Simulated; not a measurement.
# InPt3: how the settings move a single-point run

Aim: see which settings change the result for InPt3, by how much, and at what cost.

Computed with an electronic-structure code (reference: DFT, r2SCAN, all-electron PAW with datasets made for the crystal, scalar-relativistic, unless a step's input says otherwise).

1 further run of the same task is left out (it didn't finish).

**1. The starting structure**

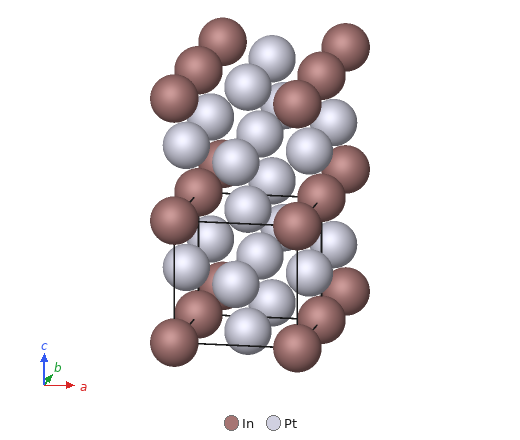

The starting structure, seen slightly off an axis (indium brown, platinum light grey). 1×2×2 cells are drawn. Atoms on the faces are drawn again on the opposite ones.

Coordinates:

```
CELL_PARAMETERS angstrom
4.01861 0.00000 0.00000
0.00000 4.01861 0.00000
0.00000 0.00000 4.01861
ATOMIC_POSITIONS crystal
In 0.00000 0.00000 0.00000
Pt 0.00000 0.50000 0.50000
Pt 0.50000 0.00000 0.50000
Pt 0.50000 0.50000 0.00000
```

**2. Baseline**

Input file input.yaml:

```yaml
crystal:
  lattice:
    - [4.0186120833, 0.0, 0.0]
    - [0.0, 4.0186120833, 0.0]
    - [0.0, 0.0, 4.0186120833]
  atoms:
    - { symbol: In, position: [0.0, 0.0, 0.0] }
    - { symbol: Pt, position: [0.0, 0.5, 0.5] }
    - { symbol: Pt, position: [0.5, 0.0, 0.5] }
    - { symbol: Pt, position: [0.5, 0.5, 0.0] }
kpoints:
  mp_grid: { grid: [10, 10, 10] }
  band_path:
    path:
      - [0.0, 0.0, 0.0]
      - [0.0, 0.5, 0.0]
      - [0.5, 0.5, 0.0]
      - [0.0, 0.0, 0.0]
      - [0.5, 0.5, 0.5]
      - [0.0, 0.5, 0.0]
      - [0.5, 0.5, 0.5]
      - [0.5, 0.5, 0.0]
    npoints: 8
scf:
  occupations: { method: fermi_dirac, width: 0.08 }
hamiltonian:
  xc: r2scan
  pseudopotentials: { kind: all_electron, datasets: crystal }
output:
  forces: true
  stress: true
  eigenvalues: true
  efg: { contact_densities: true }
```

Run with:

```bash
> dft run input.yaml --threads 1 --pin off --max-ram 4096MiB --backend cpu --events-out ev --progress --plain --runs-dir out
```

The main lines of its log:

```text
[...]
Basis set: ecut = 260 eV, 619 PW (Γ), exchange–correlation on 90×90×90 points (27 copies of the dense FFT grid, shifted against one another)
[...]
k-points: 56 of 1000
[...]
SCF iter   1: F=—  HF=-1663115.880415 eV  |F-HF|=—  |Δ(HF+E_count)|=         —  Δρ=7.01e-2  dr2=3.08e0  dr2_τ=1.42e-2  ethr=4.35e-3  ⟨swp⟩=3.0  Hψ=11052  notcnv=0
preconditioner: auto → Kerker (q_TF=auto, 2.743 Å⁻¹)  [metal: Δε(μ)=0.026 eV  Ē_g=11.816 eV  σ=0.080 eV  W_gap=0.08  n_scr=26 (ndim 8)  ℏωp=30.2 eV  f_vac=0.000  D(μ)=2.84/eV (n_scr^D=26)]
SCF iter   2: F=—  HF=-1663115.530509 eV  |F-HF|=—  |Δ(HF+E_count)|=   3.50e-1  Δρ=4.06e-2  dr2=1.03e0  dr2_τ=1.13e-3  ethr=4.35e-3  ⟨swp⟩=2.1  Hψ=4596  notcnv=0  defer=1
[...]
SCF iter  12: F=—  HF=-1663115.533500 eV  |F-HF|=—  |Δ(HF+E_count)|=   2.07e-8  Δρ=5.63e-6  dr2=2.20e-8  dr2_τ=2.06e-10  ethr=2.03e-10  ⟨swp⟩=3.0  Hψ=4735  notcnv=0
SCF iter  13: F=-1663115.533504 eV  HF=-1663115.533504 eV  |F-HF|=1.59e-7  |Δ(HF+E_count)|=   3.48e-6  Δρ=1.08e-5  dr2=9.47e-9  dr2_τ=1.63e-8  ethr=3.28e-11  ⟨swp⟩=3.0  Hψ=5898  notcnv=0
[...]
SCF converged after 13 iterations
Free energy (F): -1663115.533531 eV
[...]
E sigma→0 (E₀):  -1663115.504214 eV
[...]
Fermi energy:    25.307658 eV
[...]
  P = ⅓ Tr σ = -0.5771 GPa (-5.771 kbar)
[...]
```

Run time: 55 s. Hardware: 1 thread, shared host.

**3. Changing settings: mp_grid.shift [0.5, 0.5, 0.5], occupations.method methfessel_paxton, occupations.width 0.15**

input.yaml, as its differences from that of step 2:

```diff
@@ -11,3 +11,3 @@
 kpoints:
-  mp_grid: { grid: [10, 10, 10] }
+  mp_grid: { grid: [10, 10, 10], shift: [0.5, 0.5, 0.5] }
   band_path:
@@ -24,3 +24,3 @@
 scf:
-  occupations: { method: fermi_dirac, width: 0.08 }
+  occupations: { method: methfessel_paxton, width: 0.15 }
 hamiltonian:
```

Run with:

```bash
> dft run input.yaml --threads 1 --pin off --max-ram 4096MiB --backend cpu --events-out ev --progress --plain --runs-dir out
```

Output:

```text
hamiltonian.pseudopotentials.datasets: crystal makes datasets for this crystal and solves the spheres of its atoms anew in each pass: cutoff 260.0 eV, the density's 1820.0 eV; for an error of 0.50 meV an atom under PBE, 2.0 meV for the cell; an energy difference from a run of another recipe may be off by several times the error for the cell, under r2SCAN by more, where some 0.1 meV an atom stays at smaller errors; In in spheres of 1.376 Å, 13 of its electrons in bands; Pt in spheres of 1.376 Å, 18 of its electrons in bands
In, Pt: output.efg is read without spin–orbit coupling, which moves field gradients at and beside such atoms by some per cent and up to a factor of two; PAW files take it under magnetization.noncollinear and magnetization.spin_orbit
Engine: dft
Pseudopotentials: kind: all_electron
Pseudopotential: In, paw, valence charge 13, recommended cutoff 260 eV (normal), Koelling and Harmon's equation, gaussian nucleus
Pseudopotential: Pt, paw, valence charge 18, recommended cutoff 260 eV (normal), Koelling and Harmon's equation, gaussian nucleus
Functional definition: r2SCAN
  parameter k0 = 0.174
  parameter k1 = 0.065
  parameter a1 = 4.9479
  exchange = r2scan_x(k0 = k0, k1 = k1, a1 = a1)
  correlation = r2scan_c
Crystal: 4 atoms, lattice volume = 64.898 Å³
Basis set: ecut = 260 eV, 619 PW (Γ), exchange–correlation on 90×90×90 points (27 copies of the dense FFT grid, shifted against one another)
Bands: 41, of which v1, the nominal top of the filled ones, is band 34 counted from 1 (33 counted from 0)
Symmetry: 48 space group operations
Space group: Pm-3m (ITA 221), of the structure as read, at distance tolerance 4.0e-5 Å
k-points: 35 of 1000
Non-local potential: In, projectors of the file, l = 0: 1, l = 1: 1, l = 2: 2
Non-local potential: Pt, projectors of the file, l = 0: 3, l = 1: 2, l = 2: 2
PAW form: soft (Blöchl's): semilocal exchange-correlation on the pseudo side does not see the compensation charge
PAW one-centre angular grid: In, 590 points (default); XC on its mesh's 1869 points in the sphere
PAW one-centre angular grid: Pt, 590 points (default); XC on its mesh's 1817 points in the sphere
Initial density: superposition of atomic densities (neutral atoms: chi_scale 0, normalization atom)
Initial wavefunctions: pseudopotential atomic-orbital guess
Functional: x = r2scan, c = r2scan; τ floored in thin density (d = 2e-4 eV/Å³)
iter 1 solved again at ethr=4.42e-3 eV; its pass at ethr=1.00e-1 eV (dr2=2.96e0 eV) is discarded
SCF iter   1: F=—  HF=-1663115.849132 eV  |F-HF|=—  |Δ(HF+E_count)|=         —  Δρ=7.07e-2  dr2=3.13e0  dr2_τ=1.46e-2  ethr=4.42e-3  ⟨swp⟩=3.1  Hψ=6927  notcnv=0
preconditioner: auto → Kerker (q_TF=auto, 2.743 Å⁻¹)  [metal: Δε(μ)=0.031 eV  Ē_g=11.790 eV  σ=0.150 eV  W_gap=0.17  n_scr=26 (ndim 8)  ℏωp=30.2 eV  f_vac=0.000  D(μ)=3.17/eV (n_scr^D=26)]
SCF iter   2: F=—  HF=-1663115.494772 eV  |F-HF|=—  |Δ(HF+E_count)|=   3.54e-1  S|Δr|=    0.00e0  Δρ=4.08e-2  dr2=1.04e0  dr2_τ=1.17e-3  ethr=4.42e-3  ⟨swp⟩=2.1  Hψ=2872  notcnv=0
iter 3 solved again at ethr=5.99e-5 eV; its pass at ethr=1.55e-3 eV (dr2=4.01e-2 eV) is discarded
SCF iter   3: F=—  HF=-1663115.386480 eV  |F-HF|=—  |Δ(HF+E_count)|=   1.08e-1  S|Δr|=    0.00e0  Δρ=7.75e-3  dr2=4.10e-2  dr2_τ=1.31e-4  ethr=5.99e-5  ⟨swp⟩=2.0  Hψ=6191  notcnv=0
SCF iter   4: F=—  HF=-1663115.471368 eV  |F-HF|=—  |Δ(HF+E_count)|=   8.49e-2  S|Δr|=    0.00e0  Δρ=8.62e-3  dr2=6.03e-2  dr2_τ=1.03e-4  ethr=5.99e-5  ⟨swp⟩=3.0  Hψ=3208  notcnv=0
SCF iter   5: F=—  HF=-1663115.460254 eV  |F-HF|=—  |Δ(HF+E_count)|=   1.11e-2  S|Δr|=    0.00e0  Δρ=3.29e-3  dr2=4.90e-3  dr2_τ=6.05e-4  ethr=5.99e-5  ⟨swp⟩=3.0  Hψ=3520  notcnv=0
SCF iter   6: F=—  HF=-1663115.483598 eV  |F-HF|=—  |Δ(HF+E_count)|=   2.33e-2  S|Δr|=    0.00e0  Δρ=1.73e-3  dr2=2.84e-3  dr2_τ=1.14e-5  ethr=7.32e-6  ⟨swp⟩=3.0  Hψ=3390  notcnv=0
SCF iter   7: F=—  HF=-1663115.497489 eV  |F-HF|=—  |Δ(HF+E_count)|=   1.39e-2  S|Δr|=    0.00e0  Δρ=1.12e-3  dr2=1.29e-3  dr2_τ=3.57e-5  ethr=4.24e-6  ⟨swp⟩=2.0  Hψ=3033  notcnv=0
SCF iter   8: F=—  HF=-1663115.497615 eV  |F-HF|=—  |Δ(HF+E_count)|=   1.26e-4  S|Δr|=    0.00e0  Δρ=6.89e-4  dr2=5.11e-4  dr2_τ=6.89e-7  ethr=1.92e-6  ⟨swp⟩=2.2  Hψ=3041  notcnv=0
SCF iter   9: F=—  HF=-1663115.497702 eV  |F-HF|=—  |Δ(HF+E_count)|=   8.75e-5  S|Δr|=    0.00e0  Δρ=9.62e-5  dr2=8.00e-6  dr2_τ=5.66e-7  ethr=7.63e-7  ⟨swp⟩=3.0  Hψ=3295  notcnv=0
SCF iter  10: F=—  HF=-1663115.497707 eV  |F-HF|=—  |Δ(HF+E_count)|=   4.41e-6  S|Δr|=    0.00e0  Δρ=7.08e-5  dr2=4.91e-6  dr2_τ=2.02e-8  ethr=1.19e-8  ⟨swp⟩=3.0  Hψ=3080  notcnv=0
SCF iter  11: F=—  HF=-1663115.497706 eV  |F-HF|=—  |Δ(HF+E_count)|=   2.85e-7  S|Δr|=    0.00e0  Δρ=1.61e-5  dr2=1.49e-7  dr2_τ=1.38e-9  ethr=7.32e-9  ⟨swp⟩=3.0  Hψ=2907  notcnv=0
SCF iter  12: F=—  HF=-1663115.497706 eV  |F-HF|=—  |Δ(HF+E_count)|=   2.42e-8  S|Δr|=    0.00e0  Δρ=4.60e-6  dr2=1.57e-8  dr2_τ=9.02e-11  ethr=2.22e-10  ⟨swp⟩=3.0  Hψ=2971  notcnv=0
SCF iter  13: F=-1663115.497710 eV  HF=-1663115.497710 eV  |F-HF|=1.69e-7  |Δ(HF+E_count)|=   3.68e-6  S|Δr|=    0.00e0  Δρ=1.13e-5  dr2=1.01e-8  dr2_τ=1.74e-8  ethr=2.34e-11  ⟨swp⟩=3.0  Hψ=3708  notcnv=0
SCF 1 converged in 13 iterations: F = -1663115.497737 eV  dr2 = 1.01e-8
  Residual-converged pass: ⟨swp⟩=2.0  Hψ=1617  notcnv=0  max |occ|·‖R‖ = 6.5e-6 eV (tolerance 6.7e-6 eV)  dr2=1.01e-8  dr2_τ=1.74e-8  dr2_onsite=6.63e-8  max |Δocc| = 1.8e-10
NSCF: frozen V_eff on 57 k-points
SCF converged after 13 iterations
Stability not checked: this state was not tested for a lower state beside it, because cold or Methfessel-Paxton smearing, or corrected tetrahedra, fill the levels in a way that the test cannot read (fill_not_monotonic; see scf.lower_state_search)
Free energy (F): -1663115.497737 eV
Harris-Foulkes:  -1663115.497737 eV  (|F-HF|=1.69e-7)
Internal energy: -1663115.492832 eV  (E = F + TS)
E sigma→0 (E₀):  -1663115.496511 eV
Entropy (-TS):   -0.004905 eV (-1.226 meV/atom)
Past the cutoff: the bands carry plane waves up to 2.50 times it, of which those up to 1.5 times it add -0.001147 eV an atom, each by itself; the spheres take 0.001652 eV an atom off the energy for waves past 2.50 times it
Past the cutoffs: a stress includes 0.0064 GPa for waves and charges beyond them, in addition to the slope of what the spheres take
In the spheres:  the bands' charges fall short by 1.6e-6 e at most (sound up to 1e-3)
Fermi energy:    25.307742 eV
--- Per-component energies (eV) ---
  The terms above E_closure are by the made datasets' own strengths, without shells solved beside the bands.
--- Forces (eV/Å), atoms counted from 1 ---
  atom   1  In    -0.00000000     0.00000000    -0.00000000
  atom   2  Pt    -0.00000000     0.00000000     0.00000000
  atom   3  Pt    -0.00000000     0.00000000     0.00000000
  atom   4  Pt     0.00000000     0.00000000    -0.00000000
  max |Σ_I F_I| component: 3.38e-29 eV/Å
--- Stress (GPa, compression-positive) ---
       -0.673755       0.000000       0.000000
        0.000000      -0.673755       0.000000
        0.000000       0.000000      -0.673755
  P = ⅓ Tr σ = -0.6738 GPa (-6.738 kbar)
--- PAW observables at the nuclei: V_zz in 10²¹ V/m², potentials from the cell's mean, atoms counted from 1 ---
  atom   1  In V_zz =    -0.000000   η = 0.0000   by run symmetry: forbidden
            electrostatic potential = -7952.788841 V   contact ρ = 1131032.962868 e/Å³
  atom   2  Pt V_zz =    -9.466373   η = 0.0000   by run symmetry: allowed
            electrostatic potential = -16126.306726 V   contact ρ = 12052391.556125 e/Å³
  atom   3  Pt V_zz =    -9.466373   η = 0.0000   by run symmetry: allowed
            electrostatic potential = -16126.306726 V   contact ρ = 12052391.556125 e/Å³
  atom   4  Pt V_zz =    -9.466373   η = 0.0000   by run symmetry: allowed
            electrostatic potential = -16126.306726 V   contact ρ = 12052391.556125 e/Å³
--- Band table (eV; the first three rows and the last of 35) ---
  k-point 0: bands = ["-74.8512", "-74.8251", "-74.8251", "-28.6140", "-28.6079", "-28.6079", "-28.4463", "-28.4463", "-28.4420", "-28.3546", "-28.3482", "-28.3482", "10.3251", "10.3251", "10.3754", "10.3754", "10.3761", "14.7280", "18.6746", "20.0501", "20.1015", "20.1015", "20.2345", "20.2345", "22.9561", "23.1404", "23.1404", "24.2918", "24.2918", "25.0784", "25.0784", "25.1686", "25.7543", "25.8079", "26.4219", "26.4219", "31.4949"]
  k-point 1: bands = ["-74.8501", "-74.8262", "-74.8251", "-28.6105", "-28.6009", "-28.5926", "-28.4516", "-28.4482", "-28.4394", "-28.3696", "-28.3533", "-28.3517", "10.3353", "10.3481", "10.3783", "10.3860", "10.3861", "14.9734", "18.8215", "20.0680", "20.1019", "20.1869", "20.2119", "20.4144", "22.6212", "22.8502", "23.1413", "23.9508", "24.2827", "24.3513", "24.6141", "24.9875", "25.2779", "25.7148", "27.1263", "27.2293", "31.3401"]
  k-point 2: bands = ["-74.8480", "-74.8283", "-74.8251", "-28.5991", "-28.5882", "-28.5689", "-28.4587", "-28.4526", "-28.4376", "-28.3936", "-28.3616", "-28.3608", "10.3526", "10.3811", "10.3868", "10.4025", "10.4028", "15.4547", "19.0414", "19.8107", "20.1363", "20.3422", "20.3618", "20.7526", "22.2835", "22.4832", "23.0288", "23.1751", "23.7767", "24.0472", "24.2299", "24.5300", "24.6773", "25.7061", "28.1754", "28.2846", "30.7298"]
  k-point 34: bands = ["-74.8342", "-74.8335", "-74.8335", "-28.6971", "-28.5773", "-28.5766", "-28.5766", "-28.3708", "-28.3708", "-28.3542", "-28.3542", "-28.3539", "10.3218", "10.3218", "10.3223", "10.5003", "10.5003", "17.4371", "19.3449", "19.4838", "19.4838", "21.6405", "21.6405", "21.7354", "22.5066", "22.8339", "22.8339", "23.3248", "23.3248", "23.6644", "23.9216", "23.9216", "25.0743", "25.3592", "25.5029", "25.5029", "28.8488"]
```

Run time: 44 s. Hardware: 1 thread, shared host.

Changing the k-point mesh and smearing moves the energy by +1.9 meV/atom (σ→0 values). More than one kind of setting changed, and this run alone doesn't tell their shares apart.

**4. Comparison**

```tsv
run	ending	energy change	pressure (GPa)	gap (eV)	force (eV/Å)	cycles	time
reference	converged	0	-0.6	0.00	0.00	13	55 s
1: mp_grid.shift [0.5, 0.5, 0.5], occupations.method methfessel_paxton, occupations.width 0.15	converged	+1.9 meV/atom (σ→0)	-0.7	0.00	0.00	13	44 s
```

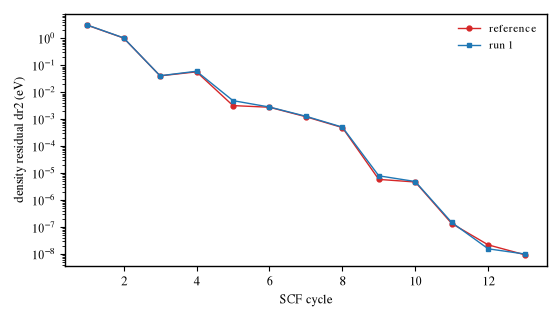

Residual by cycle in the longest SCF loop of each run; runs are numbered as in the table.

What this shows: Changing the k-point mesh and smearing moves the energy by +1.9 meV/atom (σ→0 values). More than one kind of setting changed, and this run alone doesn't tell their shares apart.
